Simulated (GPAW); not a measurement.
# How the form of the self-energy moves the gap of H6PbCNCl3 (Pm)

Wanted: the gap of H6PbCNCl3 (Pm) under several approximations, with cost.

Calculated with GPAW 26.7.0; LDA and many-body steps on it, plane waves.

### 1. Set-up

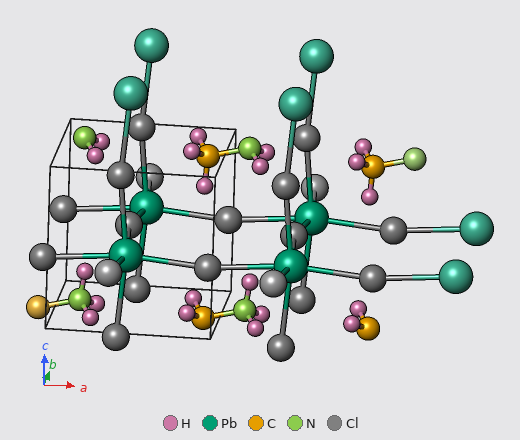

Start, viewed slightly off an axis; hydrogen pink, lead teal, carbon orange, nitrogen green, chlorine grey. 2×1×1 cells are drawn. Some periodic images of atoms are drawn too.

As a file:

```xyz
12
Lattice="5.7528 0.0000 0.0000 0.0000 5.7647 0.0000 -0.0026 0.0000 5.8552" Properties=species:S:1:pos:R:3 pbc="T T T"
H     5.0574    2.8823    4.6281
H     4.6784    1.9835    0.2775
H     4.6784    3.7812    0.2775
H     1.3187    2.0425    5.7295
H     1.3187    3.7222    5.7295
H     0.9829    2.8823    1.2671
Pb    2.7255    0.0000    2.8332
C     5.1420    2.8823    5.7196
N     0.8337    2.8823    0.2385
Cl    2.4590    0.0000    5.7121
Cl    2.4677    2.8823    3.0449
Cl    5.5896    0.0000    2.5743
```

The cell and positions are those that the Materials Project relaxed with its own functionals (PBE, PBE+U or r2SCAN), kept fixed. Spin-orbit coupling is left out unless a step names it.

### 2. Empty states on the mesh, 2×2×2 mesh, 241 bands

This step: GPAW 26.7.0; DFT, LDA, plane waves, PAW.

The sums over transitions need many empty states on a uniform mesh; this step solves for them.

Input file run.py:

```python
import json
import numpy as np
from gpaw.mpi import world
from gpaw import GPAW

calc = GPAW('gs.gpw').fixed_density(kpts={'size': (2, 2, 2), 'gamma': True},
    nbands=281,
    convergence={'bands': 241},
    txt='nscf.txt')
calc.write('full.gpw', mode='all')
res = {}
kpts = calc.get_ibz_k_points()
res['kpts'] = kpts
res['eigenvalues'] = [calc.get_eigenvalues(kpt=k) for k in range(len(kpts))]
res['n_electrons'] = calc.get_number_of_electrons()

if world.rank == 0:
    with open('result.json', 'w') as f:
        json.dump(res, f, default=lambda x: x.tolist())
```

Launch:

```sh
mpirun -n 8 gpaw python run.py
```

Numbers of over 12 decimals in the logs are rounded to 6 here.

Log:

```text
Diagonalizing LCAO Hamiltonian
Converting LCAO to pw mode
convergence criteria:
- Maximum integral of absolute [eigenst]ate change: 4e-08 eV^2 / valence electron
maximum number of iterations: 100

SCF iterations
|iter     |     time |      energy | eigst |  dens |
|iter:   1|  |             | +4.28 |       |
|iter:   2|  |             | +3.08 |       |
|iter:   3|  |             | +1.99 |       |
[...]
|iter:  15|  |             | -6.83 |       |
|iter:  16|  |             | -7.14 |       |
|iter:  17|  |             | -7.50c|       |
SCF steps: 17
  __  _  _
 | _ |_)|_||  |
 |__||  | ||/\| - 26.7.0

Input parameters:
  mode=PW(ecut=600.0),
  convergence={'bands': 241},
  gpts=array([35, 35, 35]),
  kpts=MonkhorstPack(size=(2, 2, 2), gamma=True),
  maxiter=100,
  nbands=281,
  occupations=Occupations(name='fermi-dirac', width=0.001, fixmagmom=False),
  parallel={},
  xc=XC(name='LDA')
# Writing to full.gpw (mode='all')
  [... matrices ...]

timing:  # [seconds]
  Total: 0.392  # ━━━━━━━━━━━━━━━━━━━━━━━━━━━━━━━━━━━━━━━━━━━━━━━━━━━━━━━━━━━
```

Elapsed: 1.9 min, on 8 MPI ranks of AMD EPYC 7R43, shared host; peak memory 2.9 GiB; 15 min of CPU time.

Numbers from this step:

| Property | Result |
| --- | --- |
| gap | 2.333 eV |
| k of the valence top | 0.5, 0.5, 0.5 |
| k of the conduction bottom | 0.5, 0.5, 0.5 |
| least direct gap | 2.333 eV |
| k points computed | 8 |
| lowest point of the top converged band, above the valence top | 57.7395 eV |

On this mesh the gap is 2.333 eV.

### 3. G0W0, Godby-Needs plasmon pole

G0W0 replaces the xc potential by the self-energy, built once from these orbitals. Only a window of levels is corrected, while the sums run over the empty bands that the input names.

This step: G0W0 with a vertex from the rALDA kernel on LDA, plane waves, PAW.

Input file run.py:

```python
import json
import numpy as np
from gpaw.mpi import world
from gpaw.response.g0w0 import G0W0

gw = G0W0('full.gpw',
    filename='gw',
    kpts=[0, 7],
    bands=(23, 27),
    ecut=65,
    nbands=231,
    integrate_gamma='WS',
    ppa=True,
    xc='rALDA',
    fxc_mode=None,
    fxc_modes=['GWP', 'GWS', 'GWG'],
    do_GW_too=True)
gw.calculate()
res = {mode: {k: v for k, v in r.items() if k != 'sigma_eskwn'}
       for mode, r in gw.all_results.items()}

if world.rank == 0:
    with open('result.json', 'w') as f:
        json.dump(res, f, default=lambda x: x.tolist())
```

Launch:

```sh
mpirun -n 8 gpaw python run.py
```

Log:

```text
Using integrator: PointIntegrator
FrequencyGridDescriptor(from 0.000+0.000j to 0.000+27.211j eV, 2 points)
Nonperiodic BCs:  [False False False]
Using integrator: PointIntegrator
FrequencyGridDescriptor(from 0.000+0.000j to 0.000+27.211j eV, 2 points)
Nonperiodic BCs:  [False False False]
  ___  _ _ _
 |   || | | |
 | | || | | |
 |__ ||_____|
 |___|

BZ k-points: Symmetries present (total): 2

  [... matrices ...]
8 k-points: 2 x 2 x 2 Monkhorst-Pack grid + [1/4,1/4,1/4]
8 k-points in the irreducible part of the Brillouin zone
       k-points in crystal coordinates                weights
   0:     0.00000000    0.00000000    0.00000000          1/8
   1:     0.00000000    0.00000000    0.50000000          1/8
   2:     0.00000000    0.50000000    0.00000000          1/8
   3:     0.00000000    0.50000000    0.50000000          1/8
   4:     0.50000000    0.00000000    0.00000000          1/8
   5:     0.50000000    0.00000000    0.50000000          1/8
   6:     0.50000000    0.50000000    0.00000000          1/8
   7:     0.50000000    0.50000000    0.50000000          1/8

Distributing spins, k-points and bands (1 x 2 x 4) over 8 processes
Number of blocks: 1

Quasi particle states:
k-points (IBZ indices): [0, 7]
Band range: (23, 27)
  [... matrices ...]
Computational parameters:
Plane wave cut-off: 65 eV
Number of bands: 231
Coulomb cutoff: None
Broadening: 0.1 eV

fxc modes: GW, GWG, GWP, GWS
Kernel: rALDA
Using Godby-Needs plasmon-pole approximation:
  Fitting energy: i*E0, E0 = 1.000 Hartree
Summing all q:

Calculating screened Coulomb potential
No Coulomb truncation
FrequencyGridDescriptor(from 0.000+0.000j to 0.000+27.211j eV, 2 points)
Removing empty qpoint cache files...

Calculating chi0 body with:
    Ground state adapter containing:
    Number of spins: 1
    Number of kpoints: 8
    Number of irreducible kpoints: 8
    Number of completely occupied states: 25
    Number of partially occupied states: 25
    Occupied states memory: 16.355515 M / cpu

    Linear response parametrization:
    q_c: [0.0, 0.0, 0.0]
    Number of frequency points: 2
    Planewave cutoff: 65.0
    Number of bands: 231
    Number of planewaves: 251
    Broadening (eta): 1e-06
    comm.size: 8
    kncomm.size: 8
    blockcomm.size: 1

    Memory estimate of potentially large arrays:
        chi0_wGG: 1.922638 M / cpu
Integrating chi0 body.

Symmetries of q_c:
    Direct symmetries (Uq -> q): 2
    Indirect symmetries (TUq -> q): 2
In total 4 allowed symmetries.

  [... matrices ...]
8 groups of equivalent kpoints. 0.0% reduction.

Integral kind: response function
Integrating chi0 head and wings.

Symmetries of q_c:
    Direct symmetries (Uq -> q): 2
    Indirect symmetries (TUq -> q): 2
In total 4 allowed symmetries.

  [... matrices ...]
8 groups of equivalent kpoints. 0.0% reduction.

Integral kind: response function wings
Calculating rALDA kernel at 65.0 eV cutoff
q point 0 complete
q point 1 complete
q point 2 complete
q point 3 complete
q point 4 complete
q point 5 complete
q point 6 complete
q point 7 complete

Calculating chi0 body with:
    Ground state adapter containing:
    Number of spins: 1
    Number of kpoints: 8
[... the further q-points ...]

Results:
f:      Occupation numbers
eps:     KS-eigenvalues [eV]
vxc:     KS vxc [eV]
exx:     Exact exchange [eV]
sigma:   Self-energies [eV]
dsigma:  Self-energy derivatives
Z:       Renormalization factors
qp:      QP-energies [eV]

k-point 0 (0): (0.000, 0.000, 0.000)                GWP
band       f     eps     vxc     exx   sigma  dsigma       Z      qp
                                                                  GWP
  23   1.000  -0.870 -15.994 -20.306   3.140  -0.301   0.769  -1.771
  24   1.000  -0.843 -16.021 -20.317   3.134  -0.301   0.769  -1.737
  25   0.000   4.710  -8.677  -4.301  -3.443  -0.196   0.836   5.490
  26   0.000   5.753 -13.401  -8.443  -3.536  -0.248   0.801   6.892
                                                                  GWS
  23   1.000  -0.870 -15.994 -20.306   3.243  -0.265   0.791  -1.716
  24   1.000  -0.843 -16.021 -20.317   3.235  -0.266   0.790  -1.682
[...]
GWG
[...]
GW
[...]
k-point 1 (7): (0.500, 0.500, 0.500)                GWP
band       f     eps     vxc     exx   sigma  dsigma       Z      qp
                                                                  GWP
[...]
GWS
[...]
GWG
[...]
GW
[...]
24   1.000   0.480 -18.017 -20.280   1.870  -0.252   0.798   0.166
  25   0.000   2.813 -12.230  -7.739  -3.121  -0.214   0.823   3.942
  26   0.000   2.834 -12.147  -7.632  -3.133  -0.213   0.824   3.973
```

Run time: 20 min. Hardware: 8 MPI ranks; peak memory 23 GiB; 2.4 h of CPU time.

Numbers from this step:

```
gap with the vertex in the polarisability    : 3.661 eV
gap with the vertex in the self-energy       : 4.041 eV
gap with the vertex in both                  : 3.954 eV
G0W0 gap on the points computed              : 3.776 eV
least direct G0W0 gap on the computed points : 3.776 eV
Z at the valence top                         : 0.7985
Z at the conduction bottom                   : 0.8235
starting gap on the mesh                     : 2.333 eV
k of the valence top                         : 0.5, 0.5, 0.5
k of the conduction bottom                   : 0.5, 0.5, 0.5
```

The gap on the mesh goes from 2.33 eV to 3.78 eV, a correction of +1.44 eV.

### 4. G0W0 with rALDA vertex

run.py: that of step 3 with these lines changed.

```diff
@@ -9,4 +9,4 @@
     bands=(23, 27),
-    ecut=65,
-    nbands=231,
+    ecut=39,
+    nbands=107,
     integrate_gamma='WS',
@@ -14,5 +14,3 @@
     xc='rALDA',
-    fxc_mode=None,
-    fxc_modes=['GWP', 'GWS', 'GWG'],
-    do_GW_too=True)
+    fxc_mode='GWG')
 gw.calculate()
```

Launch:

```sh
mpirun -n 8 gpaw python run.py
```

Log:

```text
Using integrator: PointIntegrator
FrequencyGridDescriptor(from 0.000+0.000j to 0.000+27.211j eV, 2 points)
Nonperiodic BCs:  [False False False]
Using integrator: PointIntegrator
FrequencyGridDescriptor(from 0.000+0.000j to 0.000+27.211j eV, 2 points)
Nonperiodic BCs:  [False False False]
  ___  _ _ _
 |   || | | |
 | | || | | |
 |__ ||_____|
 |___|

BZ k-points: Symmetries present (total): 2

  [... matrices ...]
8 k-points: 2 x 2 x 2 Monkhorst-Pack grid + [1/4,1/4,1/4]
8 k-points in the irreducible part of the Brillouin zone
       k-points in crystal coordinates                weights
   0:     0.00000000    0.00000000    0.00000000          1/8
   1:     0.00000000    0.00000000    0.50000000          1/8
   2:     0.00000000    0.50000000    0.00000000          1/8
[...]
6:     0.50000000    0.50000000    0.00000000          1/8
   7:     0.50000000    0.50000000    0.50000000          1/8

Distributing spins, k-points and bands (1 x 2 x 4) over 8 processes
Number of blocks: 1

Quasi particle states:
k-points (IBZ indices): [0, 7]
Band range: (23, 27)
  [... matrices ...]
Computational parameters:
Plane wave cut-off: 39 eV
Number of bands: 107
Coulomb cutoff: None
Broadening: 0.1 eV

fxc modes: GWG
Kernel: rALDA
Using Godby-Needs plasmon-pole approximation:
  Fitting energy: i*E0, E0 = 1.000 Hartree
Summing all q:

Calculating screened Coulomb potential
No Coulomb truncation
FrequencyGridDescriptor(from 0.000+0.000j to 0.000+27.211j eV, 2 points)
Removing empty qpoint cache files...

Calculating chi0 body with:
    Ground state adapter containing:
    Number of spins: 1
    Number of kpoints: 8
    Number of irreducible kpoints: 8
    Number of completely occupied states: 25
    Number of partially occupied states: 25
[...]
q_c: [0.0, 0.0, 0.0]
    Number of frequency points: 2
    Planewave cutoff: 39.0
    Number of bands: 107
    Number of planewaves: 93
    Broadening (eta): 1e-06
    comm.size: 8
    kncomm.size: 8
    blockcomm.size: 1

    Memory estimate of potentially large arrays:
        chi0_wGG: 0.263947 M / cpu
Integrating chi0 body.

Symmetries of q_c:
    Direct symmetries (Uq -> q): 2
    Indirect symmetries (TUq -> q): 2
In total 4 allowed symmetries.

  [... matrices ...]
8 groups of equivalent kpoints. 0.0% reduction.

Integral kind: response function
Integrating chi0 head and wings.

Symmetries of q_c:
    Direct symmetries (Uq -> q): 2
    Indirect symmetries (TUq -> q): 2
In total 4 allowed symmetries.

  [... matrices ...]
8 groups of equivalent kpoints. 0.0% reduction.

Integral kind: response function wings
Calculating rALDA kernel at 39.0 eV cutoff
q point 0 complete
q point 1 complete
q point 2 complete
[...]
q point 6 complete
q point 7 complete

Calculating chi0 body with:
    Ground state adapter containing:
    Number of spins: 1
    Number of kpoints: 8
[... the further q-points ...]

Results:
f:      Occupation numbers
eps:     KS-eigenvalues [eV]
vxc:     KS vxc [eV]
exx:     Exact exchange [eV]
sigma:   Self-energies [eV]
dsigma:  Self-energy derivatives
Z:       Renormalization factors
qp:      QP-energies [eV]

k-point 0 (0): (0.000, 0.000, 0.000)                GWG
band       f     eps     vxc     exx   sigma  dsigma       Z      qp
                                                                  GWG
  23   1.000  -0.870 -15.994 -20.306   3.484  -0.271   0.787  -1.522
  24   1.000  -0.843 -16.021 -20.317   3.478  -0.272   0.786  -1.487
  25   0.000   4.710  -8.677  -4.301  -2.797  -0.166   0.858   6.064
[...]
k-point 1 (7): (0.500, 0.500, 0.500)                GWG
band       f     eps     vxc     exx   sigma  dsigma       Z      qp
                                                                  GWG
[...]
25   0.000   2.813 -12.230  -7.739  -2.604  -0.197   0.835   4.390
  26   0.000   2.834 -12.147  -7.632  -2.622  -0.196   0.836   4.416
```

It took 5.5 min on 8 MPI ranks; peak memory 14 GiB.

Numbers from this step:

```yaml
quasiparticle_gap_on_the_points_computed: 3.852 eV
least_direct_quasiparticle_gap_on_the_computed_points: 3.852 eV
z_at_the_valence_top: 0.8088
z_at_the_conduction_bottom: 0.8352
starting_gap_on_the_mesh: 2.333 eV
k_of_the_valence_top: 0.5, 0.5, 0.5
k_of_the_conduction_bottom: 0.5, 0.5, 0.5
```

Against G0W0 in GPAW (2×2×2 mesh, 231 bands, screening to 65 eV, Godby-Needs plasmon pole), the gap moves by +0.076 eV.

### 5. Side by side

Times are wall times on 8 MPI ranks of AMD EPYC 7R43, shared host, good to a factor of about two.

| run | mesh | bands | screening cutoff (eV) | DFT gap (eV) | gap on the mesh (eV) | direct (eV) | time |
| --- | --- | --- | --- | --- | --- | --- | --- |
| G0W0, Godby-Needs plasmon pole | 2×2×2 | 231 | 65 | 2.333 | 3.776 | 3.776 | 20 min |
| G0W0 with rALDA vertex | 2×2×2 | 107 | 39 | 2.333 | 3.852 | 3.852 | 5.5 min |

### 6. Outcome

```
G0W0, Godby-Needs plasmon pole : 3.776 eV
G0W0 with rALDA vertex         : 3.852 eV
known limits                   : not at the basis limit; no spin-orbit coupling; coarse k mesh
```

**Reading.** G0W0 with rALDA vertex: +0.076 eV against G0W0, Godby-Needs plasmon pole, at other bands or cutoff, so not like for like. With the rALDA kernel as a vertex the gap is 3.66 eV (in the polarisability), 4.04 eV (in the self-energy) and 3.95 eV (in both), against 3.78 eV without. Bands and cutoff are finite, so the gap is not at the basis limit. The miss can reach some tenths of an eV and take either sign; the mesh is an error of its own. These stock PAW sets were not made for GW. In the G0W0 runs levels were corrected at 2 k points alone, so a gap called «on the mesh» is the least over those, and an edge elsewhere would be missed. The 2×2×2 mesh is coarse for this cell, which bears on the long-range parts of exchange and screening. Mesh or cutoff lie under what a gap needs, so these runs test behaviour and cost; their gaps are not to be quoted. Where an edge is built on 6p states of lead, bismuth or thallium, scalar-relativistic gaps usually stand too wide, by a few tenths to over one eV. The many-body steps are scalar-relativistic: spin-orbit coupling is not in them.

[Paths, hosts, dates, memory and timing lines, banners, echoed tables and standing remarks are left out of the program output.]

[Logs are printed without paths, hosts, clocks, repeated set-up lines and the standing remarks that a program may print on its own settings, such as how far it seeks lower states.]

[Runs of the session that timed out or met a known fault of the program may be left out.]

[Hosts, paths, dates, database ids (printed as entryN), source tags and the programs' standing remarks are cut or masked in the printed files.]
